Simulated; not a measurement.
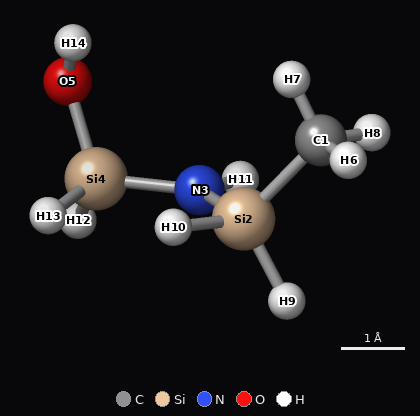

**Figure 1.** The input geometry (ball-and-stick view, seen at a tilt; atoms are numbered from 1 in the order of the input). Bond lengths as drawn: C–H 1.09 Å, C–Si 1.87 Å, H–N 1.01 Å, H–O 0.96 Å, H–Si 1.48 to 1.49 Å, N–Si 1.72 to 1.73 Å and O–Si 1.65 Å.

**Molecular dynamics of CH9NOSi2 (part 1 of 4)**

- system: CH9NOSi2, SMILES C[SiH2]N[SiH2]O
- method: RKS BLYP/def2-SVP

The geometry comes from this level: PBE0-D4/def2-TZVP. Figures and captions count atoms from 1; the log counts them from 0 in places.

## The input
```yaml
crystal:
  periodic: [false, false, false]
  atoms:
    - {symbol: C, position_ang: [-0.162680, -1.304139, 1.944185]}
    - {symbol: Si, position_ang: [0.022780, 0.390159, 1.183394]}
    - {symbol: N, position_ang: [-0.624696, 0.455047, -0.420971]}
    - {symbol: Si, position_ang: [0.131713, 0.939203, -1.885107]}
    - {symbol: O, position_ang: [0.390129, -0.291576, -2.949143]}
    - {symbol: H, position_ang: [0.242844, -1.314206, 2.959592]}
    - {symbol: H, position_ang: [0.363322, -2.060495, 1.357156]}
    - {symbol: H, position_ang: [-1.215245, -1.593692, 2.005284]}
    - {symbol: H, position_ang: [-0.654199, 1.375401, 2.074744]}
    - {symbol: H, position_ang: [1.457677, 0.760701, 1.068444]}
    - {symbol: H, position_ang: [-1.595703, 0.184244, -0.508915]}
    - {symbol: H, position_ang: [-0.740204, 1.859468, -2.650178]}
    - {symbol: H, position_ang: [1.411374, 1.577845, -1.485685]}
    - {symbol: H, position_ang: [0.960090, -1.007062, -2.663799]}
basis:
  gaussian: {orbitals: def2-SVP}
hamiltonian: {xc: {name: BLYP}}
md: {timestep: 0.5 fs, n_steps: 50, ensemble: nvt_nose_hoover, temperature: 1500, initial_velocities: maxwell_boltzmann, seed: 731}
```

Hardware: 4 threads of Arm Neoverse V2, 23 GiB of memory available, shared host.

Run as:
```bash
dft run in.yaml --threads 4 --pin off --events-out ev --progress --plain --max-ram 10444MiB
```

## Output
```
Functional definition: BLYP
  name "BLYP"
  cite "Becke, Phys. Rev. A 38, 3098 (1988) doi:10.1103/PhysRevA.38.3098"
  cite "Lee, Yang & Parr, Phys. Rev. B 37, 785 (1988) doi:10.1103/PhysRevB.37.785"
  parameter beta = 0.0042
  parameter a = 0.04918
  parameter b = 0.132
  parameter c = 0.2533
  parameter d = 0.349
  exchange = b88_x(beta = beta)
  correlation = lyp_c(a = a, b = b, c = c, d = d)
1387 factors; their error is unknown
mean field evaluation 1: about -20448.3053 eV, gradient 9.8e1 eV
mean field evaluation 2: about -20394.2614 eV, gradient 1.7e2 eV
mean field evaluation 4: about -20467.3327 eV, gradient 1.4e1 eV
mean field evaluation 8: about -20467.7766 eV, gradient 3.3e-1 eV
mean field evaluation 16: about -20467.6889 eV, gradient 1.5e-4 eV
mean field -20467.68889003 eV, -752.1736932108 hartree, gradient 5.7e-5 eV, S^2 0.000000; 0 other end points of the search recorded, 0 dependent functions left out
the calculation of the forces begins
reference -20467.68929006 eV, -752.1737079116 hartree; 29, 29 occupied and 94, 94 virtual orbitals, 1387 factors
md step     0: t =     0.00 fs  T =  1500.0 K  F+E_penalty+E_count = -20467.68889003 eV  E_kin = 2.326680 eV  conserved = -20465.36221005 eV  (28 SCF iters)
these checks for a lower state are left out or cut short: starts, cluster_reference, orbital_swaps, neighbouring_geometries, increment
1387 factors; their error is unknown
mean field -20467.67170438 eV, -752.1730616499 hartree, gradient 7.8e-6 eV, S^2 0.000000; 0 other end points of the search recorded, 0 dependent functions left out
the calculation of the forces begins
reference -20467.67210667 eV, -752.1730764337 hartree; 29, 29 occupied and 94, 94 virtual orbitals, 1387 factors
md step     1: t =     0.50 fs  T =  1490.1 K  F+E_penalty+E_count = -20467.67170438 eV  E_kin = 2.311357 eV  conserved = -20465.36034784 eV  (31 SCF iters)
[... from here on the SCF iterations and repeated set-up lines of each step are left out, up to the last step ...]
md step     2: t =     1.00 fs  T =  1430.3 K  F+E_penalty+E_count = -20467.57691754 eV  E_kin = 2.218632 eV  conserved = -20465.35828728 eV  (31 SCF iters)
md step     3: t =     1.50 fs  T =  1338.3 K  F+E_penalty+E_count = -20467.43250814 eV  E_kin = 2.075838 eV  conserved = -20465.35667813 eV  (31 SCF iters)
md step     4: t =     2.00 fs  T =  1228.7 K  F+E_penalty+E_count = -20467.26153660 eV  E_kin = 1.905918 eV  conserved = -20465.35564312 eV  (31 SCF iters)
md step     5: t =     2.50 fs  T =  1112.0 K  F+E_penalty+E_count = -20467.07972523 eV  E_kin = 1.724844 eV  conserved = -20465.35493757 eV  (31 SCF iters)
md step     6: t =     3.00 fs  T =   995.6 K  F+E_penalty+E_count = -20466.89843257 eV  E_kin = 1.544252 eV  conserved = -20465.35428595 eV  (31 SCF iters)
md step     7: t =     3.50 fs  T =   886.4 K  F+E_penalty+E_count = -20466.72834803 eV  E_kin = 1.374937 eV  conserved = -20465.35358513 eV  (31 SCF iters)
md step     8: t =     4.00 fs  T =   791.8 K  F+E_penalty+E_count = -20466.58088490 eV  E_kin = 1.228246 eV  conserved = -20465.35290100 eV  (31 SCF iters)
md step     9: t =     4.50 fs  T =   718.9 K  F+E_penalty+E_count = -20466.46714680 eV  E_kin = 1.115148 eV  conserved = -20465.35236776 eV  (31 SCF iters)
md step    10: t =     5.00 fs  T =   673.2 K  F+E_penalty+E_count = -20466.39582197 eV  E_kin = 1.044212 eV  conserved = -20465.35210507 eV  (31 SCF iters)
md step    11: t =     5.50 fs  T =   657.4 K  F+E_penalty+E_count = -20466.37127663 eV  E_kin = 1.019744 eV  conserved = -20465.35217718 eV  (31 SCF iters)
md step    12: t =     6.00 fs  T =   671.0 K  F+E_penalty+E_count = -20466.39252164 eV  E_kin = 1.040761 eV  conserved = -20465.35258240 eV  (31 SCF iters)
md step    13: t =     6.50 fs  T =   709.8 K  F+E_penalty+E_count = -20466.45324302 eV  E_kin = 1.101021 eV  conserved = -20465.35325901 eV  (31 SCF iters)
md step    14: t =     7.00 fs  T =   767.2 K  F+E_penalty+E_count = -20466.54281843 eV  E_kin = 1.190015 eV  conserved = -20465.35409972 eV  (30 SCF iters)
md step    15: t =     7.50 fs  T =   834.7 K  F+E_penalty+E_count = -20466.64806405 eV  E_kin = 1.294690 eV  conserved = -20465.35498325 eV  (30 SCF iters)
md step    16: t =     8.00 fs  T =   903.5 K  F+E_penalty+E_count = -20466.75523100 eV  E_kin = 1.401394 eV  conserved = -20465.35581427 eV  (31 SCF iters)
md step    17: t =     8.50 fs  T =   965.4 K  F+E_penalty+E_count = -20466.85161939 eV  E_kin = 1.497462 eV  conserved = -20465.35655993 eV  (30 SCF iters)
md step    18: t =     9.00 fs  T =  1013.4 K  F+E_penalty+E_count = -20466.92625583 eV  E_kin = 1.571872 eV  conserved = -20465.35726434 eV  (29 SCF iters)
md step    19: t =     9.50 fs  T =  1041.1 K  F+E_penalty+E_count = -20466.96945207 eV  E_kin = 1.614838 eV  conserved = -20465.35801754 eV  (31 SCF iters)
md step    20: t =    10.00 fs  T =  1042.3 K  F+E_penalty+E_count = -20466.97168608 eV  E_kin = 1.616771 eV  conserved = -20465.35887340 eV  (31 SCF iters)
md step    21: t =    10.50 fs  T =  1010.8 K  F+E_penalty+E_count = -20466.92308770 eV  E_kin = 1.567924 eV  conserved = -20465.35969282 eV  (31 SCF iters)
md step    22: t =    11.00 fs  T =   941.8 K  F+E_penalty+E_count = -20466.81578607 eV  E_kin = 1.460885 eV  conserved = -20465.35999907 eV  (31 SCF iters)
md step    23: t =    11.50 fs  T =   836.5 K  F+E_penalty+E_count = -20466.65091545 eV  E_kin = 1.297457 eV  conserved = -20465.35910004 eV  (31 SCF iters)
md step    24: t =    12.00 fs  T =   707.7 K  F+E_penalty+E_count = -20466.44813344 eV  E_kin = 1.097656 eV  conserved = -20465.35661749 eV  (30 SCF iters)
md step    25: t =    12.50 fs  T =   582.4 K  F+E_penalty+E_count = -20466.24996128 eV  E_kin = 0.903433 eV  conserved = -20465.35311156 eV  (31 SCF iters)
md step    26: t =    13.00 fs  T =   495.9 K  F+E_penalty+E_count = -20466.11233832 eV  E_kin = 0.769169 eV  conserved = -20465.35014868 eV  (31 SCF iters)
md step    27: t =    13.50 fs  T =   476.5 K  F+E_penalty+E_count = -20466.08116036 eV  E_kin = 0.739137 eV  conserved = -20465.34938580 eV  (31 SCF iters)
md step    28: t =    14.00 fs  T =   531.7 K  F+E_penalty+E_count = -20466.16817167 eV  E_kin = 0.824675 eV  conserved = -20465.35128318 eV  (31 SCF iters)
md step    29: t =    14.50 fs  T =   643.3 K  F+E_penalty+E_count = -20466.34424744 eV  E_kin = 0.997824 eV  conserved = -20465.35473403 eV  (31 SCF iters)
md step    30: t =    15.00 fs  T =   777.6 K  F+E_penalty+E_count = -20466.55520055 eV  E_kin = 1.206159 eV  conserved = -20465.35801771 eV  (32 SCF iters)
md step    31: t =    15.50 fs  T =   900.5 K  F+E_penalty+E_count = -20466.74703353 eV  E_kin = 1.396824 eV  conserved = -20465.36000309 eV  (32 SCF iters)
md step    32: t =    16.00 fs  T =   988.8 K  F+E_penalty+E_count = -20466.88355936 eV  E_kin = 1.533763 eV  conserved = -20465.36054126 eV  (31 SCF iters)
md step    33: t =    16.50 fs  T =  1032.6 K  F+E_penalty+E_count = -20466.95003449 eV  E_kin = 1.601732 eV  conserved = -20465.36009179 eV  (31 SCF iters)
md step    34: t =    17.00 fs  T =  1032.3 K  F+E_penalty+E_count = -20466.94746259 eV  E_kin = 1.601154 eV  conserved = -20465.35919071 eV  (31 SCF iters)
md step    35: t =    17.50 fs  T =   993.5 K  F+E_penalty+E_count = -20466.88516096 eV  E_kin = 1.541004 eV  conserved = -20465.35813691 eV  (31 SCF iters)
md step    36: t =    18.00 fs  T =   924.7 K  F+E_penalty+E_count = -20466.77631333 eV  E_kin = 1.434389 eV  conserved = -20465.35697022 eV  (31 SCF iters)
md step    37: t =    18.50 fs  T =   836.5 K  F+E_penalty+E_count = -20466.63705766 eV  E_kin = 1.297471 eV  conserved = -20465.35563717 eV  (29 SCF iters)
md step    38: t =    19.00 fs  T =   741.1 K  F+E_penalty+E_count = -20466.48682574 eV  E_kin = 1.149602 eV  conserved = -20465.35420294 eV  (32 SCF iters)
md step    39: t =    19.50 fs  T =   652.3 K  F+E_penalty+E_count = -20466.34696022 eV  E_kin = 1.011846 eV  conserved = -20465.35294181 eV  (32 SCF iters)
md step    40: t =    20.00 fs  T =   582.1 K  F+E_penalty+E_count = -20466.23642648 eV  E_kin = 0.902837 eV  conserved = -20465.35219525 eV  (32 SCF iters)
md step    41: t =    20.50 fs  T =   537.6 K  F+E_penalty+E_count = -20466.16669950 eV  E_kin = 0.833926 eV  conserved = -20465.35211288 eV  (31 SCF iters)
md step    42: t =    21.00 fs  T =   520.3 K  F+E_penalty+E_count = -20466.13945989 eV  E_kin = 0.806977 eV  conserved = -20465.35254316 eV  (31 SCF iters)
md step    43: t =    21.50 fs  T =   526.3 K  F+E_penalty+E_count = -20466.14865480 eV  E_kin = 0.816285 eV  conserved = -20465.35316948 eV  (31 SCF iters)
md step    44: t =    22.00 fs  T =   549.9 K  F+E_penalty+E_count = -20466.18509424 eV  E_kin = 0.852967 eV  conserved = -20465.35371627 eV  (31 SCF iters)
md step    45: t =    22.50 fs  T =   586.0 K  F+E_penalty+E_count = -20466.24059794 eV  E_kin = 0.908986 eV  conserved = -20465.35406195 eV  (32 SCF iters)
md step    46: t =    23.00 fs  T =   631.2 K  F+E_penalty+E_count = -20466.30996195 eV  E_kin = 0.979133 eV  conserved = -20465.35423174 eV  (32 SCF iters)
md step    47: t =    23.50 fs  T =   683.9 K  F+E_penalty+E_count = -20466.39072181 eV  E_kin = 1.060849 eV  conserved = -20465.35433565 eV  (32 SCF iters)
md step    48: t =    24.00 fs  T =   743.1 K  F+E_penalty+E_count = -20466.48155107 eV  E_kin = 1.152683 eV  conserved = -20465.35451191 eV  (31 SCF iters)
md step    49: t =    24.50 fs  T =   807.3 K  F+E_penalty+E_count = -20466.58017363 eV  E_kin = 1.252240 eV  conserved = -20465.35489302 eV  (31 SCF iters)
these checks for a lower state are left out or cut short: starts, cluster_reference, orbital_swaps, neighbouring_geometries, increment
1387 factors; their error is unknown
mean field -20466.68138732 eV, -752.1366681691 hartree, gradient 1.2e-5 eV, S^2 0.000000; 0 other end points of the search recorded, 0 dependent functions left out
the calculation of the forces begins
reference -20466.68180272 eV, -752.1366834348 hartree; 29, 29 occupied and 94, 94 virtual orbitals, 1387 factors
1387 factors; their error is unknown
mean field evaluation 416: about -20466.7728 eV, gradient 1.0e-1 eV
mean field -20466.68138732 eV, -752.1366681691 hartree, gradient 1.3e-5 eV, S^2 0.000000; 1 other end points of the search recorded, 0 dependent functions left out
the calculation of the forces begins
reference -20466.68180272 eV, -752.1366834348 hartree; 29, 29 occupied and 94, 94 virtual orbitals, 1387 factors
md step    50: t =    25.00 fs  T =   873.1 K  F+E_penalty+E_count = -20466.68138732 eV  E_kin = 1.354227 eV  conserved = -20465.35557650 eV  (31 SCF iters)
```

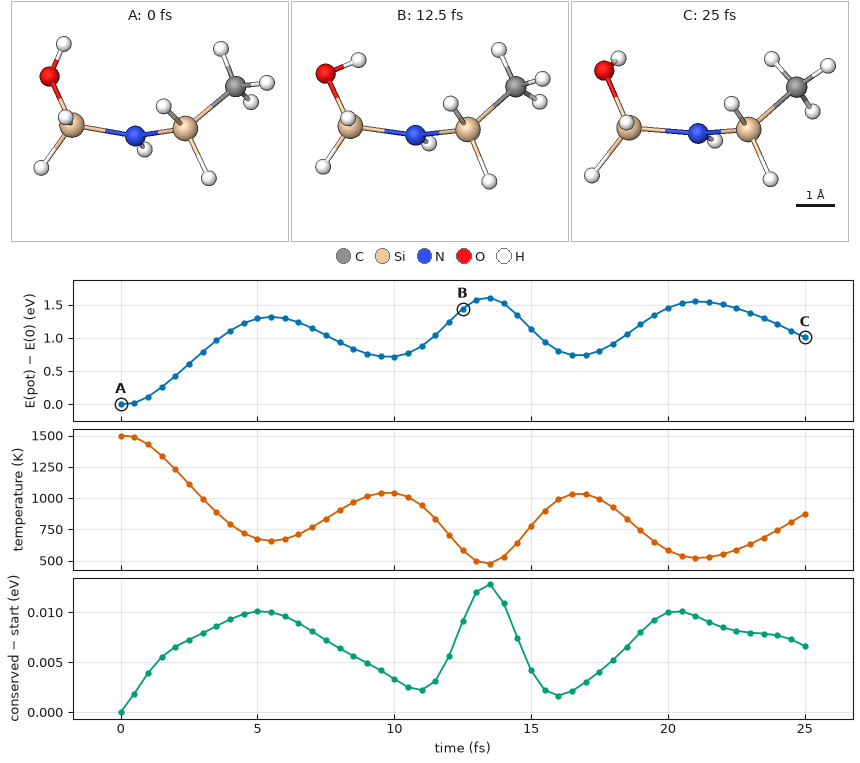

**Figure 2.** Frames of the molecular dynamics (ball-and-stick, seen at a tilt) above the curves, on which the letters mark them. The trajectory kept here has 51 frames over 25 fs. The temperature starts at 1500 K, ranges from 477 to 1500 K and averages 717 K over the second half. The potential energy ends 1.008 eV above its first value. The conserved quantity stays within 0.013 eV. After an unweighted best fit of the last frame on the first, the root-mean-square displacement is 0.36 Å, and H14 has moved furthest (0.71 Å).

```
Total energy: -20466.68180272 eV, -752.1366834348 hartree
Atom 0 at    -0.243853    -1.350064     1.939980 Å, force    -1.693821    -0.053313    -0.676855 eV/Å
Atom 1 at     0.089180     0.463661     1.334675 Å, force    -0.798956    -0.760857    -0.537458 eV/Å
Atom 2 at    -0.618088     0.356196    -0.368733 Å, force    -0.207308     0.404393    -0.194466 eV/Å
Atom 3 at     0.037133     0.971778    -1.976280 Å, force     0.307318    -0.520465     0.024751 eV/Å
Atom 4 at     0.585405    -0.333876    -3.068138 Å, force    -1.613987    -0.129682     1.048894 eV/Å
Atom 5 at     0.262990    -1.835563     2.800401 Å, force    -0.037857     0.428778     0.061717 eV/Å
Atom 6 at    -0.031259    -1.971140     1.027573 Å, force     0.098583     0.186624     0.369959 eV/Å
Atom 7 at    -1.401012    -1.456364     2.059932 Å, force     1.435683     0.051496     0.133653 eV/Å
Atom 8 at    -0.445598     1.562587     2.264246 Å, force    -0.186814    -0.422440    -0.407319 eV/Å
Atom 9 at     1.525670     0.723565     1.319879 Å, force     0.715979     0.142751    -0.338851 eV/Å
Atom 10 at    -1.550512    -0.142573    -0.317702 Å, force     0.942876     0.599345    -0.309896 eV/Å
Atom 11 at    -0.904638     2.022558    -2.898107 Å, force     0.963282    -1.363763     1.289685 eV/Å
Atom 12 at     1.320544     1.703089    -1.425227 Å, force    -0.922970    -0.474181    -0.768507 eV/Å
Atom 13 at     0.014921    -1.187250    -3.136192 Å, force     0.997992     1.911314     0.304693 eV/Å
Dipole moment:    -0.405365    -0.325709     0.160402 e Å
```

## Trajectory as extended XYZ (Å, eV, eV/Å), 51 frames, from step=0 to step=50
```
14
Properties=species:S:1:pos:R:3:forces:R:3 step=0 time_fs=0.0 energy=-20467.68889 temperature=1500.0
C    -0.1627   -1.3041    1.9442    0.0269   0.0639  -0.0041
Si    0.0228    0.3902    1.1834    0.2108   0.2264   0.4932
N    -0.6247    0.4550   -0.4210   -0.0422  -0.0132   0.0697
Si    0.1317    0.9392   -1.8851    0.1768   0.8232  -0.1239
O     0.3901   -0.2916   -2.9491   -0.3038  -0.3077  -1.0346
H     0.2428   -1.3142    2.9596    0.1956  -0.0305   0.5192
H     0.3633   -2.0605    1.3572    0.2592  -0.4030  -0.2849
H    -1.2152   -1.5937    2.0053   -0.5263  -0.1676   0.0447
H    -0.6542    1.3754    2.0747   -0.1116   0.1803   0.2009
H     1.4577    0.7607    1.0684    0.2403   0.0597   0.0106
H    -1.5957    0.1842   -0.5089   -0.6721  -0.1727  -0.0629
H    -0.7402    1.8595   -2.6502   -0.1512   0.1750  -0.1295
H     1.4114    1.5778   -1.4857    0.2190   0.1730   0.0870
H     0.9601   -1.0071   -2.6638    0.4785  -0.6068   0.2145
14
Properties=species:S:1:pos:R:3:forces:R:3 step=1 time_fs=0.5 energy=-20467.67170 temperature=1490.1
C    -0.1672   -1.3073    1.9406   -0.2344  -0.0481   0.1038
Si    0.0260    0.3934    1.1898    0.3738   0.1742   0.1582
N    -0.6273    0.4528   -0.4246    0.4075   0.0715   0.3107
Si    0.1286    0.9351   -1.8878    0.2900   1.7742  -0.2279
O     0.3952   -0.2886   -2.9515   -0.5297  -0.0399  -1.2296
H     0.2525   -1.3092    2.9539    0.1358  -0.0533   0.4424
H     0.3703   -2.0619    1.3536    0.1205  -0.3169  -0.2219
H    -1.2335   -1.6002    2.0198   -0.0179  -0.0549  -0.0237
H    -0.6558    1.3763    2.0723   -0.1225   0.2277   0.2453
H     1.4806    0.7607    1.0734   -0.0819  -0.0152   0.0403
H    -1.5892    0.1754   -0.5082   -0.9956  -0.2668  -0.0839
H    -0.7648    1.9024   -2.6671    0.3312  -0.3639   0.2496
H     1.4444    1.5912   -1.4740   -0.3817  -0.1239  -0.1036
H     0.9311   -1.0092   -2.6396    0.7048  -0.9648   0.3403
14
Properties=species:S:1:pos:R:3:forces:R:3 step=2 time_fs=1.0 energy=-20467.57692 temperature=1430.3
C    -0.1718   -1.3105    1.9371   -0.4279  -0.1672   0.2377
Si    0.0293    0.3967    1.1961    0.5113   0.1187  -0.1496
N    -0.6297    0.4507   -0.4281    0.7427   0.1326   0.5240
Si    0.1255    0.9312   -1.8905    0.3938   2.5645  -0.2699
O     0.4002   -0.2855   -2.9541   -0.5819   0.0243  -1.3566
H     0.2625   -1.3043    2.9493    0.0569  -0.0788   0.3293
H     0.3776   -2.0640    1.3495   -0.0316  -0.2114  -0.1419
H    -1.2519   -1.6069    2.0342    0.4547   0.0496  -0.0998
H    -0.6576    1.3778    2.0705   -0.1280   0.2659   0.2812
H     1.5033    0.7607    1.0785   -0.3777  -0.0806   0.0677
H    -1.5851    0.1659   -0.5077   -1.2080  -0.3345  -0.0936
H    -0.7886    1.9445   -2.6834    0.6999  -0.7983   0.5323
H     1.4766    1.6044   -1.4625   -0.8637  -0.3609  -0.2580
H     0.9038   -1.0137   -2.6146    0.7596  -1.1239   0.3973
```

Time and hardware: the run behind this (14 atoms in its input) needed 68 s of wall time on 4 threads of Arm Neoverse V2. The machine was shared with other jobs. The program was a development build.
